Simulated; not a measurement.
# BiSb (model structure): what the settings do to the optical spectrum

Aim: to see which settings the spectrum of BiSb (model structure) depends on, and what each costs. The cell was made here by substitution or stacking, whether or not such a phase is known.

Program: an electronic-structure code. Level of theory: DFT, PBE, plane-wave PAW, default files, scalar-relativistic, independent-particle optical response without local fields. Results are calculated unless marked as measured.

### Step 1. The structure

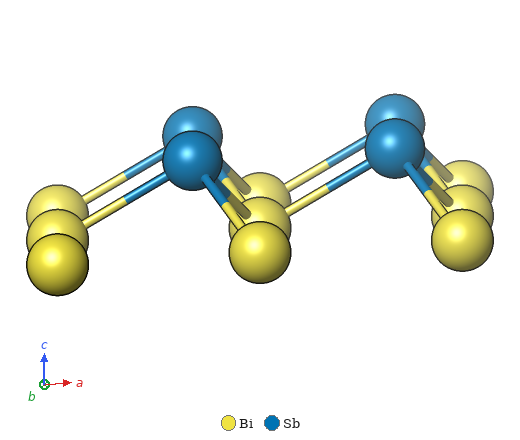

The cell as given, nearly edge on (bismuth yellow, antimony blue). 2×2×1 cells are drawn. Bonds to atoms that aren't drawn are left out. Some periodic images of atoms are drawn too.

The cell holds 2 atoms: 1 Bi and 1 Sb. Its edges and angles: a = 4.477 Å, b = 4.477 Å, c = 26.866 Å, α = 90.0°, β = 90.0°, γ = 60.0°. All As replaced by Bi in a single layer of SbAs. Vacuum lies along c. The height across the vacuum is the one that the program set for its solve, not the one typed.

### Step 2. Relaxation

Spectra hang on bond lengths, so the cell is first brought to its minimum.

This step: DFT, PBE, plane-wave PAW, default files, scalar-relativistic, relaxation.

Contents of input.yaml:

```yaml
crystal:
  lattice:
    - [4.47669831, 0.0, 0.0]
    - [2.23834915, 3.87693447, 0.0]
    - [0.0, 0.0, 17.39222307]
  atoms:
    - { symbol: Bi, position: [0.0, 0.0, 0.45592673] }
    - { symbol: Sb, position: [0.66666667, 0.66666667, 0.54407327] }
  periodic: [true, true, false]
kpoints:
  mp_grid: { grid: [7, 7, 1] }
scf:
  occupations: { method: fermi_dirac, width: 0.05 }
hamiltonian:
  xc: pbe
  pseudopotentials: { kind: paw }
output:
  forces: true
  stress: true
relax:
  f_tol: 0.02
  max_steps: 50
  cell: {}
```

Run with:

```sh
> dft run input.yaml --threads 4 --pin off --max-ram 8192MiB --backend cpu --events-out ev --progress --plain --runs-dir out
```

Numbers of over 12 decimals in the logs are rounded to 6 here.

Log:

```text
[...]
F+E_penalty+E_count = -18880.82533903 eV   max|allowed force component| = 3.785e-3 eV/Å   (the final SCF, on the basis selected at the relaxed cell)
  cell:  # Å, volume = 418.9701 Å³
    - [4.243495, 2.7363724615311758e-9, 0]
    - [2.121747, 3.674974, 0]
    - [0, 0, 26.866129]
  atoms:
    - { symbol: Bi, position: [5.08852218241229e-17, 5.551115102446268e-17, 0.292494] }
    - { symbol: Sb, position: [0.666667, 0.666667, 0.354873] }
[key lines of the parts left out:]
SCF converged after 8 iterations
Free energy (F): -18880.825339 eV
Fermi energy:    -4.012452 eV
P = ½ c Tr σ = 0.0004 N/m
```

Elapsed: 11 s, on 4 threads of Intel Xeon Platinum 8488C (Sapphire Rapids), shared host; peak memory 0.73 GiB; 37 s of CPU time.

With the open boundary the program solves in a cell lengthened to 26.9 Å along the normal; volumes below are of that cell.

Step by step:

| step | energy less that of the first step (eV) | largest force component (eV/Å) | volume (Å³) |
| --- | --- | --- | --- |
| 1 | 0.0000 | 0.4085 | 466.28 |
| 2 | -0.0054 | 1.0341 | 440.10 |
| 3 | -0.0787 | 0.2266 | 440.99 |
| 4 | -0.0982 | 0.0335 | 430.02 |
| 5 | -0.1042 | 0.0395 | 419.23 |
| 6 | -0.1043 | 0.0035 | 418.97 |
| 7* | -0.1029 | 0.0038 | 418.97 |

Relaxation steps marked * repeat the geometry before them on a plane-wave basis chosen anew for their cell, so energy and pressure can jump there.

The run keeps the 6 symmetry operations that it works with, so distortions that break them were not tested.

| cell as run | before | after | change |
| --- | --- | --- | --- |
| a (Å) | 4.477 | 4.243 | -5.2 % |
| b (Å) | 4.477 | 4.243 | -5.2 % |

The atoms that moved most (Å, along periodic axes as changes of fractional coordinates times the final cell, across vacuum about the mean position):

| atom | dx | dy | dz | length |
| --- | --- | --- | --- | --- |
| Bi1 | 0.000 | 0.000 | -0.071 | 0.071 |
| Sb2 | 0.000 | 0.000 | 0.071 | 0.071 |

Final coordinates:

```xyz
2
Lattice="4.2435 0.0000 0.0000 2.1217 3.6750 0.0000 0.0000 0.0000 26.8661" Properties=species:S:1:pos:R:3
Bi    0.0000    0.0000    7.8582
Sb    4.2435    2.4500    9.5341
```

The relaxation ends with a largest force component of 0.0038 eV/Å.

### Step 3. Spectrum

With the density converged, the vertical transitions are summed over the zone.

This step: DFT, PBE, plane-wave PAW, default files, scalar-relativistic, independent-particle optical response without local fields.

Contents of input.yaml:

```yaml
crystal:
  lattice:
    - [4.2434945339, 2.7e-09, 0.0]
    - [2.1217472646, 3.6749740685, 0.0]
    - [0.0, 0.0, 26.8661285731]
  atoms:
    - { symbol: Bi, position: [0.0, 0.0, 0.2924935331] }
    - { symbol: Sb, position: [0.6666666667, 0.6666666667, 0.3548726485] }
  periodic: [true, true, false]
kpoints:
  mp_grid: { grid: [7, 7, 1] }
scf:
  occupations: { method: fixed }
hamiltonian:
  xc: pbe
  pseudopotentials: { kind: paw }
output:
  optics:
    e_range: [0, 10]
    de: 0.05
    sigma: 0.15
    nscf_kmesh: { grid: [15, 15, 1] }
    bands: { spectra_wanted_up_to: 10 }
```

Log:

```text
[...]
Crystal: 2 atoms, lattice volume = 418.970 Å³
Basis set: ecut = 420 eV, 8159 PW (Γ)
Bands: 19, of which v1, the nominal top of the filled ones, is band 15 counted from 1 (14 counted from 0)
[...]
k-points: 8 of 49 (time reversal used)
[...]
SCF 1 converged in 11 iterations: F = -18880.825346 eV  dr2 = 6.99e-13
[...]
SCF converged after 11 iterations
Free energy (F): -18880.825346 eV
[...]
Fermi energy:    -4.512148 eV
[...]
(head of the table of spectra)
# eps_inf(xx yy zz) = 4.424565 4.424565 2.324923
# eps_inf_bands = all
# eps_inf_summed_bands(xx yy zz) = 4.395610 4.395610 2.296432
# eps_inf_completed(xx yy zz) = 4.424565 4.424565 2.324923
# k_sum = mesh_cells
# eps2_relative_error = 0.0006
# eps_inf_relative_error = 0.0039
# f_sum_n_eff(xx yy zz) = 13.847542 13.847542 13.893723 of n_electrons = 30.000000
# f_sum_n_eff_momentum_only(xx yy zz) = 9.277775 9.277775 9.283338
# n_bands = 55
# n_bands_set_by = photon_energy
# valid_up_to_ev = 15.400996
# evaluated_top_ev = 45.350000
# all_electron_strengths = true
# band_completion = completed
# lanczos_steps = 7
# wanted_up_to_ev = 10.000000
# change_inside_cells = 0.0004 (estimated)
```

Elapsed: 33 s, on 4 threads; peak memory 1.6 GiB.

Numbers from this step:

- static polarisability along x: 7.322 Å
- onset (0.5 % absorbance, or the direct gap if higher): 0.9780 eV
- strongest absorbance peak: 3.180 eV
- peak absorbance: 19.06 %
- least direct gap on the mesh: 0.9780 eV
- bands summed: 55
- spectra valid up to: 15.40 eV
- program's estimate of the k-sum error in Im epsilon: 0.06 %
- electrons in the f-sum: 13.85

The absorbance of the free sheet, E ∥ x or y has structure finer than the step of the table below, so its rows give means over 1 eV, whole bins alone (the curve runs from 0 to 10 eV). Peaks (eV: height): 2.1: 17.2, 3.2: 19.0, 6.5: 5.78.

Table of absorbance of the free sheet, E ∥ x or y by photon energy; means over each step:

| photon energy (eV) | absorbance of the free sheet, E ∥ x or y (%) |
| --- | --- |
| 1 | 1.37 |
| 2 | 10.6 |
| 3 | 14.8 |
| 4 | 10.9 |
| 5 | 5.90 |
| 6 | 2.88 |
| 7 | 4.66 |
| 8 | 3.15 |
| 9 | 3.17 |

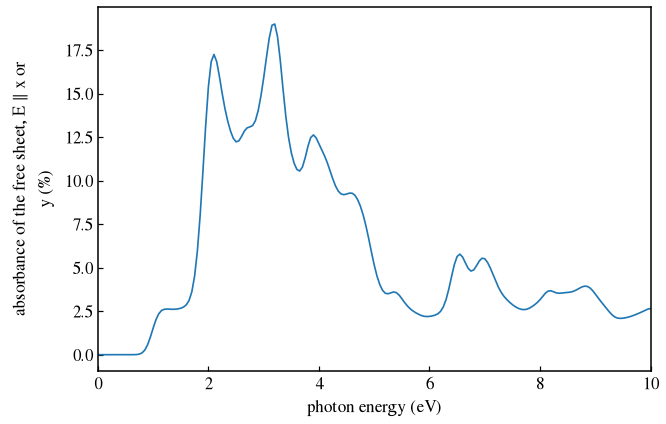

Absorbance of the free sheet, E ∥ x or y against photon energy.

### Step 4. Functional PBEsol

The cell stays as it is, so only the potential changes with the functional.

This step: DFT, PBEsol, plane-wave PAW, default files, scalar-relativistic, independent-particle optical response without local fields.

input.yaml: that of step 3 with these lines changed.

```diff
@@ -14,3 +14,3 @@
 hamiltonian:
-  xc: pbe
+  xc: pbesol
   pseudopotentials: { kind: paw }
```

Log:

```text
[...]
Crystal: 2 atoms, lattice volume = 418.970 Å³
Basis set: ecut = 420 eV, 8159 PW (Γ)
Bands: 19, of which v1, the nominal top of the filled ones, is band 15 counted from 1 (14 counted from 0)
[...]
k-points: 8 of 49 (time reversal used)
[...]
SCF 1 converged in 12 iterations: F = -18649.647987 eV  dr2 = 2.39e-13
[...]
SCF converged after 12 iterations
Free energy (F): -18649.647987 eV
[...]
Fermi energy:    -4.572576 eV
[...]
(head of the table of spectra)
# eps_inf(xx yy zz) = 4.517247 4.517247 2.315348
# eps_inf_bands = all
# eps_inf_summed_bands(xx yy zz) = 4.487989 4.487989 2.286600
# eps_inf_completed(xx yy zz) = 4.517247 4.517247 2.315348
# k_sum = mesh_cells
# eps2_relative_error = 0.0006
# eps_inf_relative_error = 0.0039
# f_sum_n_eff(xx yy zz) = 13.794457 13.794457 13.849280 of n_electrons = 30.000000
# f_sum_n_eff_momentum_only(xx yy zz) = 9.256140 9.256140 9.260856
# n_bands = 54
# n_bands_set_by = photon_energy
# valid_up_to_ev = 15.288305
# evaluated_top_ev = 45.200000
# all_electron_strengths = true
# band_completion = completed
# lanczos_steps = 7
# wanted_up_to_ev = 10.000000
# change_inside_cells = 0.0005 (estimated)
```

The job ended after 32 s (4 threads; peak memory 1.6 GiB).

This step gave:

| Quantity | Value |
| --- | --- |
| static polarisability along x | 7.520 Å |
| onset (0.5 % absorbance, or the direct gap if higher) | 0.9488 eV |
| strongest absorbance peak | 3.157 eV |
| peak absorbance | 19.11 % |
| least direct gap on the mesh | 0.9488 eV |
| bands summed | 54 |
| spectra valid up to | 15.29 eV |
| electrons in the f-sum | 13.79 |

The absorbance of the free sheet has structure finer than the step of the table below, so its rows give means over 0.5 eV, whole bins alone (the curve runs from 0 to 10 eV). Peaks (eV: height): base run 2.10: 17.2, 3.20: 19.0, 6.55: 5.78; functional PBEsol 2.10: 17.3, 3.15: 19.1, 6.55: 6.09.

The runs together. Table of absorbance of the free sheet by photon energy; means over each step:

| photon energy (eV) | base run (%) | functional PBEsol (%) |
| --- | --- | --- |
| 0.5 | 0.00283 | 0.00596 |
| 1.0 | 1.43 | 1.58 |
| 1.5 | 2.90 | 3.02 |
| 2.0 | 13.0 | 13.5 |
| 2.5 | 13.0 | 12.9 |
| 3.0 | 16.0 | 16.4 |
| 3.5 | 12.8 | 12.5 |
| 4.0 | 11.7 | 11.6 |
| 4.5 | 9.27 | 9.09 |
| 5.0 | 5.49 | 5.33 |
| 5.5 | 3.13 | 3.07 |
| 6.0 | 2.31 | 2.35 |
| 6.5 | 4.76 | 4.93 |
| 7.0 | 4.98 | 4.92 |
| 7.5 | 2.98 | 2.83 |
| 8.0 | 3.18 | 3.13 |
| 8.5 | 3.62 | 3.60 |
| 9.0 | 3.39 | 3.29 |
| 9.5 | 2.19 | 2.16 |

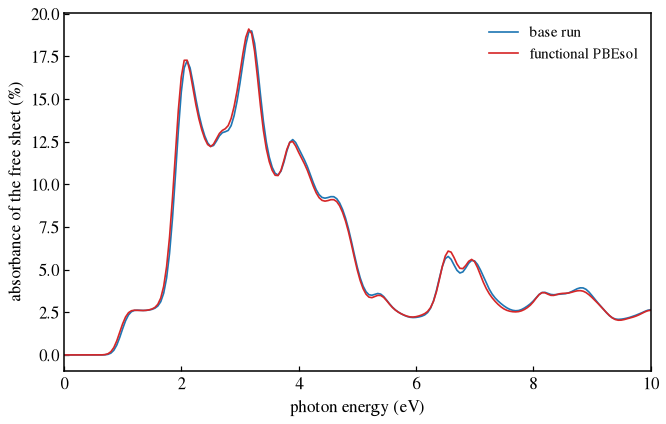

Absorbance of the free sheet, plotted against photon energy.

The static polarisability goes from 7.32 to 7.52 Å, the least direct gap goes from 0.978 to 0.949 eV, the onset goes from 0.978 to 0.949 eV and the strongest peak goes from 3.18 to 3.16 eV, at about the same cost.

### Step 5. Coarser mesh, 6×6×1

The spectrum is a sum over the zone, so the mesh is the first thing to converge.

This step: DFT, PBE, plane-wave PAW, default files, scalar-relativistic, independent-particle optical response without local fields.

input.yaml: that of step 4 with these lines changed.

```diff
@@ -14,3 +14,3 @@
 hamiltonian:
-  xc: pbesol
+  xc: pbe
   pseudopotentials: { kind: paw }
@@ -21,3 +21,3 @@
     sigma: 0.15
-    nscf_kmesh: { grid: [15, 15, 1] }
+    nscf_kmesh: { grid: [6, 6, 1] }
     bands: { spectra_wanted_up_to: 10 }
```

Log:

```text
[...]
Crystal: 2 atoms, lattice volume = 418.970 Å³
Basis set: ecut = 420 eV, 8159 PW (Γ)
Bands: 19, of which v1, the nominal top of the filled ones, is band 15 counted from 1 (14 counted from 0)
[...]
k-points: 8 of 49 (time reversal used)
[...]
SCF 1 converged in 11 iterations: F = -18880.825346 eV  dr2 = 6.99e-13
[...]
SCF converged after 11 iterations
Free energy (F): -18880.825346 eV
[...]
Fermi energy:    -4.512148 eV
[...]
(head of the table of spectra)
# eps_inf(xx yy zz) = 4.425457 4.425457 2.325187
# eps_inf_bands = all
# eps_inf_summed_bands(xx yy zz) = 4.396496 4.396496 2.296669
# eps_inf_completed(xx yy zz) = 4.425457 4.425457 2.325187
# k_sum = mesh_cells
# eps2_relative_error = 0.0034
# eps_inf_relative_error = 0.0039
# f_sum_n_eff(xx yy zz) = 13.863364 13.863364 13.900139 of n_electrons = 30.000000
# f_sum_n_eff_momentum_only(xx yy zz) = 9.275963 9.275963 9.285143
# n_bands = 55
# n_bands_set_by = photon_energy
# valid_up_to_ev = 15.429527
# evaluated_top_ev = 45.450000
# all_electron_strengths = true
# band_completion = completed
# lanczos_steps = 7
# wanted_up_to_ev = 10.000000
# change_inside_cells = 0.0011 (estimated)
```

It took 12 s on 4 threads; peak memory 1 GiB; 42 s of CPU time.

Numbers from this step:

* static polarisability along x: 7.323 Å
* onset (0.5 % absorbance, or the direct gap if higher): 0.9780 eV
* strongest absorbance peak: 3.180 eV
* peak absorbance: 19.06 %
* least direct gap on the mesh: 0.9780 eV
* bands summed: 55
* spectra valid up to: 15.43 eV
* program's estimate of the k-sum error in Im epsilon: 0.34 %
* electrons in the f-sum: 13.86

The absorbance of the free sheet has structure finer than the step of the table below, so its rows give means over 1 eV, whole bins alone (the curve runs from 0 to 10 eV). Peaks (eV: height): base run 2.1: 17.2, 3.2: 19.0, 6.5: 5.78; coarser mesh, 6×6×1 2.1: 17.2, 3.2: 19.0, 6.5: 5.77.

The runs together. Absorbance of the free sheet against photon energy; means over each step:

| photon energy (eV) | base run (%) | coarser mesh, 6×6×1 (%) |
| --- | --- | --- |
| 1 | 1.37 | 1.37 |
| 2 | 10.6 | 10.6 |
| 3 | 14.8 | 14.9 |
| 4 | 10.9 | 10.9 |
| 5 | 5.90 | 5.90 |
| 6 | 2.88 | 2.89 |
| 7 | 4.66 | 4.66 |
| 8 | 3.15 | 3.15 |
| 9 | 3.17 | 3.17 |

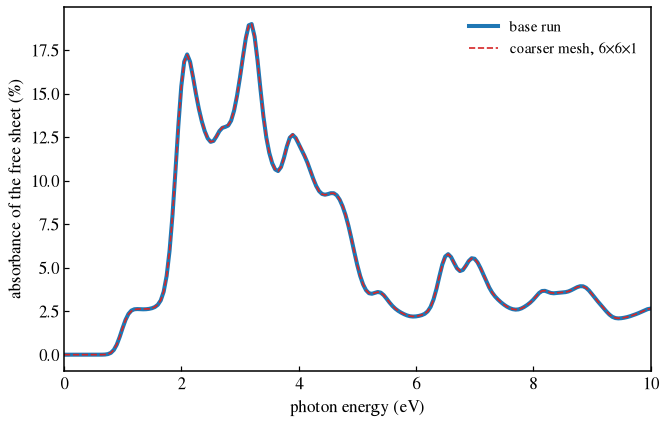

Absorbance of the free sheet, plotted against photon energy.

The static polarisability stays at 7.32 Å, the least direct gap stays at 0.978 eV, the onset stays at 0.978 eV and the strongest peak stays at 3.18 eV, in 35 % of the base run's time.

### Step 6. A changed input

In this try the input is made faulty on purpose, to show what that does.

The cell differs from the one that the last finished run ended in (a 4.243 → 2.970 Å, b 4.243 → 2.970 Å, c 26.866 → 18.806 Å).

Contents of input.yaml:

```yaml
crystal:
  lattice:
    - [2.97044617, 0.0, 0.0]
    - [1.48522309, 2.57248185, 0.0]
    - [0.0, 0.0, 18.80629]
  atoms:
    - { symbol: Bi, position: [0.0, 0.0, 0.2924935331] }
    - { symbol: Sb, position: [0.6666666667, 0.6666666667, 0.3548726485] }
  periodic: [true, true, false]
kpoints:
  mp_grid: { grid: [7, 7, 1] }
scf:
  occupations: { method: fixed }
  max_iter: 80
hamiltonian:
  xc: pbe
  pseudopotentials: { kind: paw }
output:
  optics:
    e_range: [0, 10]
    de: 0.05
    sigma: 0.15
    nscf_kmesh: { grid: [15, 15, 1] }
    bands: { spectra_wanted_up_to: 10 }
```

Log:

```text
Warning: crystal.periodic: the lattice vector that does not repeat stood 0.000° off the slab's normal, 18.806 Å along it as the deck builds it. The run solves the slab on a vector along the normal, 26.146 Å long, with every atom where it was (on the deck's vector they left 17.63 Å outside them, and the widest stretch free of ions among them is 1.17 Å). A fractional position that the run reports is one of the run's ce [...]
crystal.periodic: the lattice vector that does not repeat stood 0.000° off the slab's normal, 18.806 Å along it as the deck builds it. The run solves the slab on a vector along the normal, 26.146 Å long, with every atom where it was (on the deck's vector they left 17.63 Å outside them, and the widest stretch free of ions among them is 1.17 Å). A fractional position that the run reports is one of the run's cell, which [...]
Engine: dft, x86_64-unknown-linux-gnu
Pseudopotentials: kind: paw
Pseudopotential: Bi, paw, valence charge 15, recommended cutoff 420 eV (normal), Bi.paw
Pseudopotential: Sb, paw, valence charge 15, recommended cutoff 420 eV (normal), Sb.paw
Functional definition: PBE
  parameter kappa = 0.804
  parameter beta = 0.066725
  exchange = pbe_x(kappa = kappa, mu = beta*pi^2/3)
  correlation = pbe_c(beta = beta)
Crystal: 2 atoms, lattice volume = 199.794 Å³
Basis set: ecut = 420 eV, 3807 PW (Γ)
Bands: 19, of which v1, the nominal top of the filled ones, is band 15 counted from 1 (14 counted from 0)
Symmetry: 6 space group operations
Space group: P3m1 (ITA 156), of the structure as read, at distance tolerance 5.8e-5 Å
k-points: 8 of 49 (time reversal used)
Non-local potential: Bi, projectors of the file, l = 0: 2, l = 1: 2, l = 2: 2, l = 3: 2
Non-local potential: Sb, projectors of the file, l = 0: 2, l = 1: 2, l = 2: 2, l = 3: 2
PAW form: soft (Blöchl's): semilocal exchange-correlation on the pseudo side does not see the compensation charge
PAW one-centre angular grid: Bi, 590 points (default); XC on 64 Gauss nodes
PAW one-centre angular grid: Sb, 590 points (default); XC on 64 Gauss nodes
Initial density: superposition of atomic densities (neutral atoms: chi_scale 0, normalization atom), corrected by the library's trained network
Initial wavefunctions: pseudopotential atomic-orbital guess
Functional: x = pbe(κ = 0.804, μ = 0.219515), c = pbe(β = 0.066725)
SCF iter   1: F=—  HF=-18856.899408 eV  |F-HF|=—  |Δ(HF+E_count)|=         —  Δρ=6.04e-3  dr2=7.95e-1  ethr=1.77e-3  ⟨swp⟩=14.1  Hψ=1396  notcnv=0  defer=17
preconditioner: auto → none  [insulator: Δε(μ)=0.182 eV  Ē_g=8.800 eV  n_scr=16 (ndim 8)  ℏωp=7.3 eV  f_vac=0.781  ε∞_Penn≈1.7]
SCF iter   2: F=—  HF=-18857.591641 eV  |F-HF|=—  |Δ(HF+E_count)|=   6.92e-1  Δρ=1.22e-2  dr2=5.88e0  ethr=1.77e-3  ⟨swp⟩=7.9  Hψ=645  notcnv=1  defer=20  recentre
[...]
WARN: a fill by count may have filled part of one level: at k-index 0 the highest filled band, -1.273474 eV, and the lowest empty band, -1.273474 eV, stand 2.576e-14 eV apart, within the solve's uncertainty, 3.162e-6 eV. If they are one level, whatever splits it, however little, can move the result. A smearing (`scf.occupations.method` with a `width`) well over the split that the run's distortions make, where the dec [...]
SCF 1 converged in 14 iterations: F = -18856.864085 eV  dr2 = 9.73e-12
[...]
NSCF: frozen V_eff on 27 k-points
WARN: output.optics: the band pass at 47 bands failed: optics analysis refused: output.optics: at fractional k = (0.000000, 0.000000, 0.000000) (k-point 0, solve channel 0) the direct gap between bands 14 and 15 (all counted from 0) is 1.865e-14 eV. It must reach both output.optics.direct_gap_floor, 1.000e-3 eV, and the eigensolver's uncertainty on these two levels, 1.169e-6 eV. The gap is under the eigensolver's unc [...]
NSCF: frozen V_eff on 27 k-points
WARN: output.optics: not made: optics analysis refused: output.optics: at fractional k = (0.000000, 0.000000, 0.000000) (k-point 0, solve channel 0) the direct gap between bands 14 and 15 (all counted from 0) is 1.110e-14 eV. It must reach both output.optics.direct_gap_floor, 1.000e-3 eV, and the eigensolver's uncertainty on these two levels, 1.428e-6 eV. The gap is under the eigensolver's uncertainty, and their sum  [...]
SCF converged after 14 iterations
Free energy (F): -18856.864085 eV
Harris-Foulkes:  -18856.864085 eV  (|F-HF|=2.55e-11)
Internal energy: -18856.864085 eV  (E = F + TS)
E sigma→0 (E₀):  -18856.864085 eV
Fermi energy:    -1.273474 eV
--- Per-component energies (eV) ---
  E_band       = -792.053688
  E_kinetic    = 566.681104
  E_local      = -62249.532064  (includes V_loc(G=0)·N_el)
  E_nonlocal   = 934.808783
  E_hartree    = 30501.748782
  E_xc         = -309.118141
  E_vxc        = -266.145893  (∫ρ·V_xc dr)
  E_paw        = -15241.706224  (= ΣΔE_a)
  E_vpaw       = -781.362641  (= ΣTr[D̂ρ^β])
  E_aug_tail   = -0.000436  (compensation charges beyond the density's cutoff)
  E_ewald      = 26940.254111
  E_smearing   = -0.000000  (= −TS)
  E_closure    = -0.000000  (closes the sum)
  Σ components = -18856.864085   (vs F -18856.864085, Δ=0.00e0)
--- Band table (eV; the first three rows and the last of 8) ---
  k-point 0: bands = [... 11 lower, -15.0277, -8.0103, -1.7641, -1.2735, -1.2735, -0.8472, -0.1167, 0.0904]
  k-point 1: bands = [... 11 lower, -14.5268, -7.4946, -5.6182, -3.3455, -1.3483, -0.6612, -0.3680, 0.4802]
  k-point 2: bands = [... 11 lower, -13.0596, -11.3653, -6.2892, -5.8557, -2.2714, -0.6767, 0.0302, 1.0776]
  k-point 7: bands = [... 11 lower, -15.6387, -13.2237, -9.3221, -6.7088, -4.2472, -0.5608, 2.0441, 2.6999]
  the weakly bound empty levels are not read free of the cell's end (no_gap_told)
Error: optics analysis refused: output.optics: at fractional k = (0.000000, 0.000000, 0.000000) (k-point 0, solve channel 0) the direct gap between bands 14 and 15 (all counted from 0) is 1.110e-14 eV. It must reach both output.optics.direct_gap_floor, 1.000e-3 eV, and the eigensolver's uncertainty on these two levels, 1.428e-6 eV. The gap is under the eigensolver's uncertainty, and their sum is under the floor. If t [...]
```

Wall time 9.8 s (4 threads); peak memory 0.6 GiB.

The run stopped after its SCF cycle had converged; no result of it is taken.

The program's message: “Error: optics analysis refused: output.optics: at fractional k = (0.000000, 0.000000, 0.000000) (k-point 0, solve channel 0) the direct gap between bands 14 and 15 (all counted from 0) is 1.110e-14 eV …”

The fault put into the input: a lattice far too small (crystal.lattice).

The base run's input doesn't have this fault.

(Part 1 of 2 ends here.)

[Logs are printed without paths, hosts, clocks, repeated set-up lines and the standing remarks that a program may print on its own settings, such as how far it seeks lower states.]

[Hosts, paths, dates, database ids (printed as entryN), source tags and the programs' standing remarks are cut or masked in the printed files.]
